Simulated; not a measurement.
**Ti$_{3}$Al$_{3}$F: geometry relaxation**

Ti$_{3}$Al$_{3}$F (slab, 7 atoms in the cell), computed with DFT, PBE, plane waves, PAW, PAW set soft_1, no spin polarisation.

The structure derives from an entry of the Crystallography Open Database. The input holds or restrains some coordinates. Figures and captions count atoms from 1; the log counts them from 0 in places.

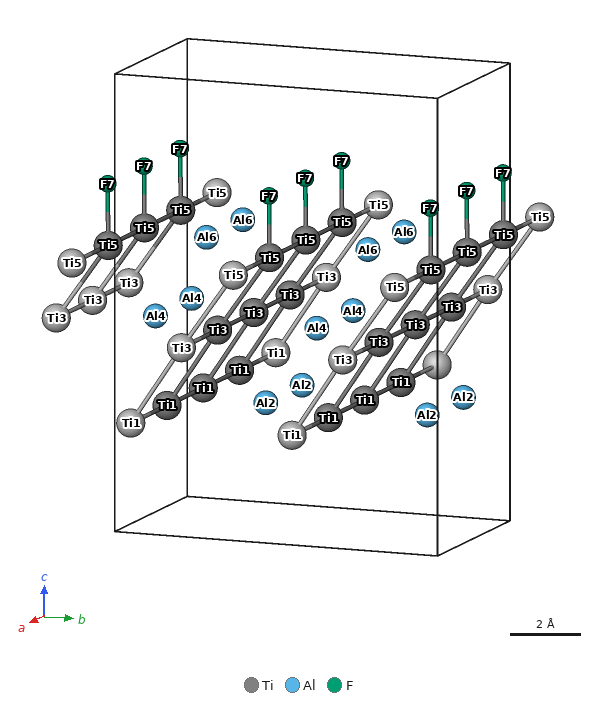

Figure 1. The structure as given in the input (ball-and-stick view of the 2 × 2 repeat of the cell, with the vacuum cut short, seen slightly off an axis; neighbours outside the cell are drawn fainter; atoms are numbered from 1 in the order of the input). An atom can appear more than once, as a periodic image.

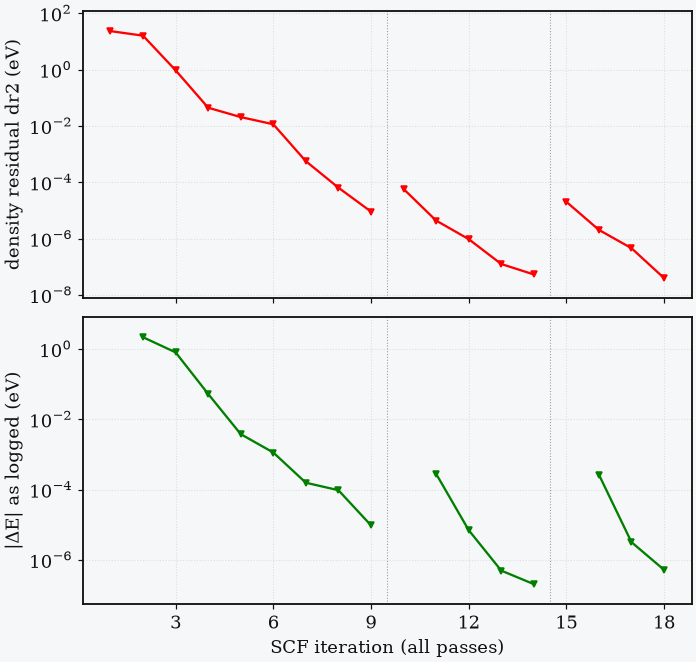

Figure 2. Convergence of the self-consistent field: density residual dr2 and size of the energy change against the SCF iteration. The dotted lines part the SCF passes of the relaxation: geometry steps, rejected trials and re-solves on a re-selected basis. The passes take 9, 5 and 4 iterations.

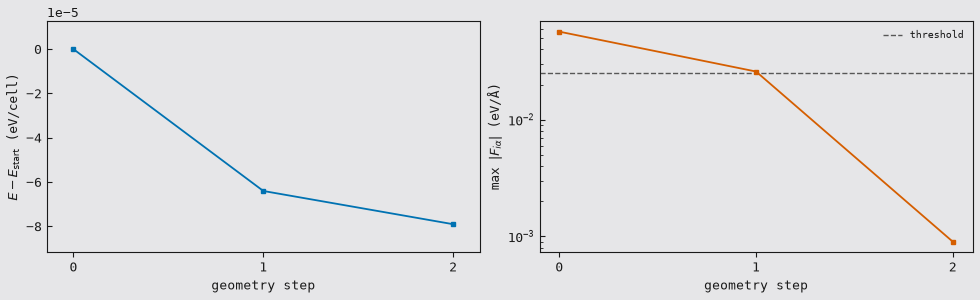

Figure 3. Progress of the restrained relaxation, step by step (the first geometry is step 0 here and step 1 in the log). No atom moves by more than 0.005 Å. The lattice vectors keep their values. The energy falls by 0.1 meV per cell of the calculation in 2 geometry steps. The largest force component left free by the constraints goes from 0.057 to 0.0009 eV/Å.

The input that produced these results follows, with the program's output.

The input:
```yaml
crystal:
  lattice:
    - [2.8218574242, 0.0, 0.0]
    - [0.0, 4.9580382206, 0.0]
    - [0.0, 0.0, 20.1871503802]
  atoms:
    - { symbol: Ti, position: [0.0, 0.32392942, 0.1981458465] }
    - { symbol: Al, position: [0.5, 0.82392942, 0.1981458465] }
    - { symbol: Ti, position: [0.0, 0.637647225, 0.3123548609] }
    - { symbol: Al, position: [0.5, 0.1401678736, 0.311326679] }
    - { symbol: Ti, position: [0.0, 0.9594831214, 0.4225709853] }
    - { symbol: Al, position: [0.5, 0.4565330415, 0.4303306914] }
    - { symbol: F, position: [1.0, 0.9565330415, 0.511540011] }
kpoints:
  mp_grid: { grid: [9, 6, 1] }
hamiltonian:
  xc: pbe
  pseudopotentials: { kind: paw, paw: { folder: soft_1 } }
scf:
  occupations: { method: gaussian, width: 0.1 }
  algorithm: density_mixing
output:
  forces: true
  eigenvalues: true
relax:
  adjacent_minimum: "off"
  f_tol: 0.025
  max_steps: 16
  constraints: [{ sites: [0, 1, 2, 3, 4, 5] }, { sites: [6], fix: xy }]
efield:
  axis: 3
  dipole_correction: true
  ramp_width: 0.04
```

Launched with:
```bash
dft run input.yaml --threads 1 --pin off --max-ram 3072MiB --backend cpu --events-out ev --progress --plain --runs-dir out
```

The program's output:
```
Engine: dft, x86_64-unknown-linux-gnu
Pseudopotentials: kind: paw
Pseudopotential: Ti, paw, valence charge 12, recommended cutoff 420 eV (normal), [file]
Pseudopotential: Al, paw, valence charge 3, recommended cutoff 420 eV (normal), [file]
Pseudopotential: F, paw, valence charge 7, recommended cutoff 420 eV (normal), [file]
Functional definition: PBE
  parameter kappa = 0.804
  parameter beta = 0.06672455060314922
  exchange = pbe_x(kappa = kappa, mu = beta*pi^2/3)
  correlation = pbe_c(beta = beta)
Crystal: 7 atoms, lattice volume = 282.436 Å³
Basis set: ecut = 420 eV, 5555 PW (Γ), exchange–correlation on 40×72×270 points (8 copies of the dense FFT grid, shifted against one another)
Bands: 33, of which v1, the nominal top of the filled ones, is band 26 counted from 1 (25 counted from 0)
Symmetry: 2 space group operations
Space group: Pm (ITA 6), of the structure as read, at distance tolerance 6.6e-5 Å
k-points: 20 of 54 (time reversal used)
Non-local potential: Ti, projectors of the file, l = 0: 3, l = 1: 2, l = 2: 3, l = 3: 1
Non-local potential: Al, projectors of the file, l = 0: 2, l = 1: 2, l = 2: 1
Non-local potential: F, projectors of the file, l = 0: 2, l = 1: 2, l = 2: 1
PAW form: soft (Blöchl's): semilocal exchange-correlation on the pseudo side does not see the compensation charge
PAW one-centre angular grid: Ti, 590 points (default); XC on 64 Gauss nodes
PAW one-centre angular grid: Al, 110 points (default); XC on 64 Gauss nodes
PAW one-centre angular grid: F, 110 points (default); XC on 64 Gauss nodes
Initial density: superposition of atomic densities (neutral atoms: chi_scale 0, normalization atom)
Initial wavefunctions: pseudopotential atomic-orbital guess
Functional: x = pbe(κ = 0.804, μ = 0.2195149727645171), c = pbe(β = 0.06672455060314922)
SCF iter   1: F=—  HF=-9923.523081 eV  |F-HF|=—  |Δ(HF+E_count)|=         —  Δρ=4.62e-2  dr2=2.31e1  ethr=3.10e-3  p=-0.000 e·Å  D=-1.17e-6 V/Å  ΔV_dip=0.00 eV  dr2_dipole=1.87e0  V_vac-E_F(+/−)=7.74/7.74 eV  ⟨swp⟩=8.9  Hψ=3488  notcnv=0
efield: sawtooth ramp at fractional position 0.8348 (placed from the atoms, in the widest stretch of the axis that holds none; the zero of the levels goes with the place), width 0.0400; the density the first Hamiltonian is built on has a dipole p = -0.000 e·Å; the dipole correction subtracts the counter field D = -1.17e-6 V/Å, which shifts the + side's vacuum level by +0.00 eV against the − side's; the planar-averaged density in the ramp window peaks in size at 9.5e-7 e/Å³
preconditioner: auto → LDOS  [metal: Δε(μ)=0.043 eV  Ē_g=4.794 eV  σ=0.100 eV  W_gap=0.23  n_scr=34 (ndim 8)  ℏωp=11.3 eV  f_vac=0.518  D(μ)=5.06/eV (n_scr^D=28)  β→1.0]
SCF iter   2: F=—  HF=-9921.366606 eV  |F-HF|=—  |Δ(HF+E_count)|=    2.16e0  Δρ=4.93e-2  dr2=1.59e1  ethr=3.10e-3  p=-0.119 e·Å  D=-7.61e-2 V/Å  ΔV_dip=1.54 eV  dr2_dipole=2.14e0  V_vac-E_F(+/−)=5.78/4.25 eV  ⟨swp⟩=4.0  Hψ=1849  notcnv=0  defer=31
SCF iter   3: F=—  HF=-9920.566587 eV  |F-HF|=—  |Δ(HF+E_count)|=   8.00e-1  Δρ=9.48e-3  dr2=9.40e-1  ethr=3.10e-3  p=-0.076 e·Å  D=-4.87e-2 V/Å  ΔV_dip=0.98 eV  dr2_dipole=2.01e-1  V_vac-E_F(+/−)=6.19/5.20 eV  ⟨swp⟩=3.2  Hψ=1502  notcnv=0  defer=21
SCF iter   4: F=—  HF=-9920.514092 eV  |F-HF|=—  |Δ(HF+E_count)|=   5.25e-2  Δρ=3.17e-3  dr2=4.41e-2  ethr=1.81e-3  p=-0.128 e·Å  D=-8.22e-2 V/Å  ΔV_dip=1.66 eV  dr2_dipole=3.59e-4  V_vac-E_F(+/−)=6.19/4.53 eV  ⟨swp⟩=2.0  Hψ=873  notcnv=0  defer=22
SCF iter   5: F=—  HF=-9920.510322 eV  |F-HF|=—  |Δ(HF+E_count)|=   3.77e-3  Δρ=2.05e-3  dr2=2.05e-2  ethr=8.48e-5  p=-0.135 e·Å  D=-8.65e-2 V/Å  ΔV_dip=1.75 eV  dr2_dipole=4.69e-4  V_vac-E_F(+/−)=6.05/4.30 eV  ⟨swp⟩=3.2  Hψ=1290  notcnv=0  defer=22
SCF iter   6: F=—  HF=-9920.511449 eV  |F-HF|=—  |Δ(HF+E_count)|=   1.13e-3  Δρ=1.11e-3  dr2=1.14e-2  ethr=3.95e-5  p=-0.139 e·Å  D=-8.87e-2 V/Å  ΔV_dip=1.79 eV  dr2_dipole=1.43e-3  V_vac-E_F(+/−)=6.05/4.26 eV  ⟨swp⟩=1.1  Hψ=659  notcnv=0  defer=22
SCF iter   7: F=—  HF=-9920.511293 eV  |F-HF|=—  |Δ(HF+E_count)|=   1.56e-4  Δρ=3.14e-4  dr2=5.58e-4  ethr=2.18e-5  p=-0.141 e·Å  D=-9.01e-2 V/Å  ΔV_dip=1.82 eV  dr2_dipole=1.29e-6  V_vac-E_F(+/−)=6.06/4.24 eV  ⟨swp⟩=1.1  Hψ=659  notcnv=0  defer=22
SCF iter   8: F=—  HF=-9920.511389 eV  |F-HF|=—  |Δ(HF+E_count)|=   9.56e-5  Δρ=8.72e-5  dr2=6.40e-5  ethr=1.07e-6  p=-0.141 e·Å  D=-9.05e-2 V/Å  ΔV_dip=1.83 eV  dr2_dipole=2.11e-5  V_vac-E_F(+/−)=6.06/4.23 eV  ⟨swp⟩=2.2  Hψ=879  notcnv=0  defer=22
SCF iter   9: F=-9920.511389 eV  HF=-9920.511398 eV  |F-HF|=9.18e-6  |Δ(HF+E_count)|=   9.59e-6  Δρ=3.27e-5  dr2=9.07e-6  ethr=3.00e-8  p=-0.142 e·Å  D=-9.07e-2 V/Å  ΔV_dip=1.83 eV  dr2_dipole=3.89e-6  V_vac-E_F(+/−)=6.06/4.23 eV  ⟨swp⟩=14.8  Hψ=3624  notcnv=0
SCF 1 converged in 9 iterations: F = -9920.511389 eV  dr2 = 9.07e-6
  greatest PAW one-centre occupation: 0.999 electrons in one spin orbital (limit 2), on the Ti atom at site 4 (counted from 0), in its partial waves of l = 0
relax step   1: F+E_penalty+E_count = -9920.51138929 eV  Δ(F+E_penalty+E_count) = +0.000e0 eV  max|allowed force component| = 5.679e-2 eV/Å  Δτ_max = 0.0000 Å  (9 SCF iters, dr2 threshold 1.56e-5 eV, accepted)
Initial density: handed on by an earlier stage of this run
Initial wavefunctions: those handed on with the density
iter 1 solved again at ethr=1.08e-7 eV; its pass at ethr=3.10e-3 eV (dr2=5.61e-5 eV) is discarded
SCF iter   1: F=—  HF=-9920.511726 eV  |F-HF|=—  |Δ(HF+E_count)|=         —  Δρ=7.47e-5  dr2=5.77e-5  ethr=1.08e-7  p=-0.142 e·Å  D=-9.07e-2 V/Å  ΔV_dip=1.83 eV  dr2_dipole=2.73e-5  V_vac-E_F(+/−)=6.06/4.23 eV  ⟨swp⟩=1.1  Hψ=1803  notcnv=0
efield: sawtooth ramp at fractional position 0.8348 (handed on by an earlier solve), width 0.0400; the density the first Hamiltonian is built on has a dipole p = -0.142 e·Å; the dipole correction subtracts the counter field D = -9.07e-2 V/Å, which shifts the + side's vacuum level by +1.83 eV against the − side's; the planar-averaged density in the ramp window peaks in size at 2.4e-6 e/Å³
preconditioner: auto → LDOS  [metal: Δε(μ)=0.010 eV  Ē_g=4.270 eV  σ=0.100 eV  W_gap=0.05  n_scr=34 (ndim 8)  ℏωp=11.3 eV  f_vac=0.538  D(μ)=8.81/eV (n_scr^D=50)  β→1.0]
SCF iter   2: F=—  HF=-9920.511446 eV  |F-HF|=—  |Δ(HF+E_count)|=   2.81e-4  Δρ=4.04e-5  dr2=4.36e-6  ethr=1.08e-7  p=-0.142 e·Å  D=-9.11e-2 V/Å  ΔV_dip=1.84 eV  dr2_dipole=1.19e-8  V_vac-E_F(+/−)=6.07/4.23 eV  ⟨swp⟩=2.0  Hψ=829  notcnv=0
SCF iter   3: F=—  HF=-9920.511453 eV  |F-HF|=—  |Δ(HF+E_count)|=   7.02e-6  Δρ=1.80e-5  dr2=9.56e-7  ethr=8.39e-9  p=-0.142 e·Å  D=-9.11e-2 V/Å  ΔV_dip=1.84 eV  dr2_dipole=1.21e-7  V_vac-E_F(+/−)=6.07/4.23 eV  ⟨swp⟩=2.9  Hψ=1163  notcnv=0
SCF iter   4: F=—  HF=-9920.511453 eV  |F-HF|=—  |Δ(HF+E_count)|=   4.93e-7  Δρ=5.07e-6  dr2=1.25e-7  ethr=1.84e-9  p=-0.142 e·Å  D=-9.11e-2 V/Å  ΔV_dip=1.84 eV  dr2_dipole=2.21e-8  V_vac-E_F(+/−)=6.07/4.23 eV  ⟨swp⟩=2.1  Hψ=1109  notcnv=0
SCF iter   5: F=-9920.511453 eV  HF=-9920.511453 eV  |F-HF|=2.59e-8  |Δ(HF+E_count)|=   2.03e-7  Δρ=2.89e-6  dr2=5.32e-8  ethr=1.92e-10  p=-0.142 e·Å  D=-9.12e-2 V/Å  ΔV_dip=1.84 eV  dr2_dipole=2.32e-10  V_vac-E_F(+/−)=6.07/4.23 eV  ⟨swp⟩=7.2  Hψ=2632  notcnv=0
SCF 2 converged in 5 iterations: F = -9920.511453 eV  dr2 = 5.32e-8
relax step   2: F+E_penalty+E_count = -9920.51145328 eV  Δ(F+E_penalty+E_count) = -6.399e-5 eV  max|allowed force component| = 2.586e-2 eV/Å  Δτ_max = 0.0013 Å  (5 SCF iters, accepted)
SCF iter   1: F=—  HF=-9920.511730 eV  |F-HF|=—  |Δ(HF+E_count)|=         —  Δρ=4.71e-5  dr2=2.02e-5  ethr=7.79e-7  p=-0.142 e·Å  D=-9.12e-2 V/Å  ΔV_dip=1.84 eV  dr2_dipole=7.44e-6  V_vac-E_F(+/−)=6.07/4.23 eV  ⟨swp⟩=1.9  Hψ=998  notcnv=0
efield: sawtooth ramp at fractional position 0.8348 (handed on by an earlier solve), width 0.0400; the density the first Hamiltonian is built on has a dipole p = -0.142 e·Å; the dipole correction subtracts the counter field D = -9.12e-2 V/Å, which shifts the + side's vacuum level by +1.84 eV against the − side's; the planar-averaged density in the ramp window peaks in size at 2.4e-6 e/Å³
preconditioner: auto → LDOS  [metal: Δε(μ)=0.010 eV  Ē_g=4.268 eV  σ=0.100 eV  W_gap=0.06  n_scr=34 (ndim 8)  ℏωp=11.3 eV  f_vac=0.538  D(μ)=8.82/eV (n_scr^D=50)  β→1.0]
SCF iter   2: F=—  HF=-9920.511464 eV  |F-HF|=—  |Δ(HF+E_count)|=   2.66e-4  Δρ=2.77e-5  dr2=2.03e-6  ethr=3.89e-8  p=-0.143 e·Å  D=-9.15e-2 V/Å  ΔV_dip=1.85 eV  dr2_dipole=9.54e-9  V_vac-E_F(+/−)=6.07/4.23 eV  ⟨swp⟩=2.0  Hψ=1220  notcnv=0
SCF iter   3: F=—  HF=-9920.511467 eV  |F-HF|=—  |Δ(HF+E_count)|=   3.18e-6  Δρ=9.82e-6  dr2=4.55e-7  ethr=3.90e-9  p=-0.143 e·Å  D=-9.15e-2 V/Å  ΔV_dip=1.85 eV  dr2_dipole=5.63e-9  V_vac-E_F(+/−)=6.07/4.23 eV  ⟨swp⟩=2.8  Hψ=1170  notcnv=0
SCF iter   4: F=-9920.511468 eV  HF=-9920.511467 eV  |F-HF|=2.31e-7  |Δ(HF+E_count)|=   5.19e-7  Δρ=2.76e-6  dr2=3.97e-8  ethr=1.92e-10  p=-0.143 e·Å  D=-9.15e-2 V/Å  ΔV_dip=1.85 eV  dr2_dipole=9.92e-9  V_vac-E_F(+/−)=6.07/4.23 eV  ⟨swp⟩=5.7  Hψ=2971  notcnv=0
SCF 3 converged in 4 iterations: F = -9920.511468 eV  dr2 = 3.97e-8
relax step   3: F+E_penalty+E_count = -9920.51146752 eV  Δ(F+E_penalty+E_count) = -1.424e-5 eV  max|allowed force component| = 9.001e-4 eV/Å  Δτ_max = 0.0011 Å  (4 SCF iters, accepted)
SCF converged after 4 iterations
Free energy (F): -9920.511468 eV
Harris-Foulkes:  -9920.511467 eV  (|F-HF|=2.31e-7)
Internal energy: -9920.467380 eV  (E = F + TS)
E sigma→0 (E₀):  -9920.489424 eV
Entropy (-TS):   -0.044087 eV (-6.298 meV/atom)
Fermi energy:    0.760244 eV
Dipole field:    D = -0.091595 V/Å  (p = -0.142964 e·Å, saw-weighted, corrected)
Work function:   Φ+ = 6.0735 eV   Φ− = 4.2244 eV
Levels:          The Fermi level and band energies are counted from a zero that moves with the ramp; work functions are not
--- Per-component energies (eV) ---
  E_band       = -1025.069390
  E_kinetic    = 1105.012385
  E_local      = -26530.299551  (includes V_loc(G=0)·N_el)
  E_nonlocal   = 301.041481
  E_hartree    = 12662.322235
  E_xc         = -536.072129
  E_vxc        = -619.234222  (∫ρ·V_xc dr)
  E_paw        = -4739.967252  (= ΣΔE_a)
  E_vpaw       = -604.672750  (= ΣTr[D̂ρ^β])
  E_aug_tail   = 0.000437  (compensation charges beyond the density's cutoff)
  E_efield     = 0.006547  (sawtooth field / dipole correction)
  E_vefield    = -1.565917  (∫n·V_field dr)
  E_ewald      = 7817.488466
  E_smearing   = -0.044087  (= −TS)
  E_closure    = -0.000000  (closes the sum)
  Σ components = -9920.511468   (vs F -9920.511468, Δ=0.00e0)
--- Forces (eV/Å), atoms counted from 1 ---
  atom   1  Ti     0.00000000     0.02418617     0.33510138
  atom   2  Al    -0.00000000    -0.04246031    -0.31599972
  atom   3  Ti    -0.00000000    -0.38252443    -0.34145771
  atom   4  Al     0.00000000     0.33538712    -0.20177989
  atom   5  Ti     0.00000000     0.47971945     1.24025562
  atom   6  Al    -0.00000000    -0.18545718    -0.71706638
  atom   7  F     -0.00000000    -0.22885734     0.00090005
  max |Σ_I F_I| component: 4.67e-5 eV/Å
--- Band table (eV; the first three rows and the last of 20) ---
  k-point 0: bands = ["-56.2769", "-56.0873", "-55.7396", "-32.9296", "-32.5524", "-32.5251", "-32.3590", "-32.1818", "-32.1440", "-31.9802", "-31.9298", "-31.7137", "-22.5498", "-7.7276", "-6.2189", "-4.7754", "-4.5118", "-4.4504", "-3.3108", "-1.5609", "-1.4370", "-1.1542", "-0.8509", "-0.0578", "0.1623", "0.5026", "0.7553", "0.9264", "1.7971", "2.0239", "2.5521", "2.5750", "2.8370"]
  k-point 1: bands = ["-56.2769", "-56.0872", "-55.7396", "-32.9297", "-32.5527", "-32.5256", "-32.3595", "-32.1818", "-32.1439", "-31.9801", "-31.9298", "-31.7138", "-22.5496", "-7.5677", "-6.1161", "-4.8513", "-4.5970", "-4.2736", "-3.3105", "-2.4904", "-1.8223", "-0.7618", "-0.4837", "-0.0668", "0.0719", "0.3902", "0.6716", "1.0174", "1.6371", "2.0144", "2.5628", "2.7768", "2.8305"]
  k-point 2: bands = ["-56.2768", "-56.0872", "-55.7396", "-32.9299", "-32.5533", "-32.5264", "-32.3605", "-32.1818", "-32.1437", "-31.9801", "-31.9298", "-31.7138", "-22.5491", "-7.1318", "-5.9671", "-4.9982", "-4.6668", "-4.1736", "-3.3099", "-3.1264", "-2.4521", "-1.1183", "-0.5111", "0.0378", "0.1320", "0.4362", "0.5448", "1.1593", "1.6632", "2.1625", "2.5385", "2.6868", "2.8487"]
  k-point 19: bands = ["-56.2220", "-56.0325", "-55.6839", "-32.8739", "-32.6261", "-32.4981", "-32.4744", "-32.4236", "-32.3058", "-32.1643", "-32.0882", "-31.8820", "-22.3714", "-4.9147", "-4.5789", "-4.1817", "-3.9851", "-3.0652", "-2.4241", "-1.8397", "-1.2811", "-0.8811", "-0.1997", "0.1732", "0.3400", "0.5738", "0.9404", "1.2738", "1.3927", "1.7799", "2.0245", "2.1205", "2.3165"]
--- Relaxed structure (3 steps of the walk, 3 accepted, 0 SCFs on fresh bases) ---
  F+E_penalty+E_count = -9920.51146752 eV   max|allowed force component| = 9.001e-4 eV/Å
  atoms:
    - { symbol: Ti, position: [0.0, 0.3239294200000001, 0.19814584650000003] }
    - { symbol: Al, position: [0.5, 0.8239294200000002, 0.19814584650000003] }
    - { symbol: Ti, position: [0.0, 0.6376472250000002, 0.3123548609] }
    - { symbol: Al, position: [0.5, 0.14016787360000002, 0.31132667900000005] }
    - { symbol: Ti, position: [0.0, 0.9594831214000001, 0.42257098530000003] }
    - { symbol: Al, position: [0.5, 0.45653304150000007, 0.4303306914000001] }
    - { symbol: F, position: [1.0, 0.9565330415000001, 0.5116566387462709] }
```

Trajectory as extended XYZ (Å, eV, eV/Å), 3 frames, from step=1 to step=3:
```
7
Lattice="2.8219 0.0000 0.0000 0.0000 4.9580 0.0000 0.0000 0.0000 20.1872" Properties=species:S:1:pos:R:3:forces:R:3 step=1 energy=-9920.51139
Ti    0.0000    1.6061    4.0000    0.0000   0.0240   0.3354
Al    1.4109    4.0851    4.0000    0.0000  -0.0425  -0.3159
Ti    0.0000    3.1615    6.3056    0.0000  -0.3828  -0.3423
Al    1.4109    0.6950    6.2848    0.0000   0.3360  -0.2022
Ti    0.0000    4.7572    8.5305    0.0000   0.4807   1.1898
Al    1.4109    2.2635    8.6872    0.0000  -0.1857  -0.7200
F     2.8219    4.7425   10.3265    0.0000  -0.2298   0.0568
7
Lattice="2.8219 0.0000 0.0000 0.0000 4.9580 0.0000 0.0000 0.0000 20.1872" Properties=species:S:1:pos:R:3:forces:R:3 step=2 energy=-9920.51145
Ti    0.0000    1.6061    4.0000    0.0000   0.0241   0.3351
Al    1.4109    4.0851    4.0000    0.0000  -0.0425  -0.3161
Ti    0.0000    3.1615    6.3056    0.0000  -0.3827  -0.3420
Al    1.4109    0.6950    6.2848    0.0000   0.3357  -0.2023
Ti    0.0000    4.7572    8.5305    0.0000   0.4801   1.2177
Al    1.4109    2.2635    8.6872    0.0000  -0.1855  -0.7184
F     2.8219    4.7425   10.3278    0.0000  -0.2293   0.0259
7
Lattice="2.8219 0.0000 0.0000 0.0000 4.9580 0.0000 0.0000 0.0000 20.1872" Properties=species:S:1:pos:R:3:forces:R:3 step=3 energy=-9920.51147
Ti    0.0000    1.6061    4.0000    0.0000   0.0242   0.3351
Al    1.4109    4.0851    4.0000    0.0000  -0.0425  -0.3160
Ti    0.0000    3.1615    6.3056    0.0000  -0.3825  -0.3415
Al    1.4109    0.6950    6.2848    0.0000   0.3354  -0.2018
Ti    0.0000    4.7572    8.5305    0.0000   0.4797   1.2403
Al    1.4109    2.2635    8.6872    0.0000  -0.1855  -0.7171
F     2.8219    4.7425   10.3289    0.0000  -0.2289   0.0009
```

Results in brief:

- outcome: converged under the restraints of the input
- electrons treated: 52
- free energy: −9920.5115 eV
- Fermi energy: 0.760 eV
- gap on the k-point mesh: none (metallic)
- final volume: 282.44 Å³
- largest force (length of the vector) at the end, held atoms and coordinates included: 1.330 eV/Å
- hardware: 1 thread of Intel Xeon (Sapphire Rapids), 16 GiB of memory available, shared host
- wall time: 34 s
- peak memory: 0.58 GiB

Remarks:

Settings noted for this run: scf.algorithm set to density_mixing; basis.ecutwfc removed.
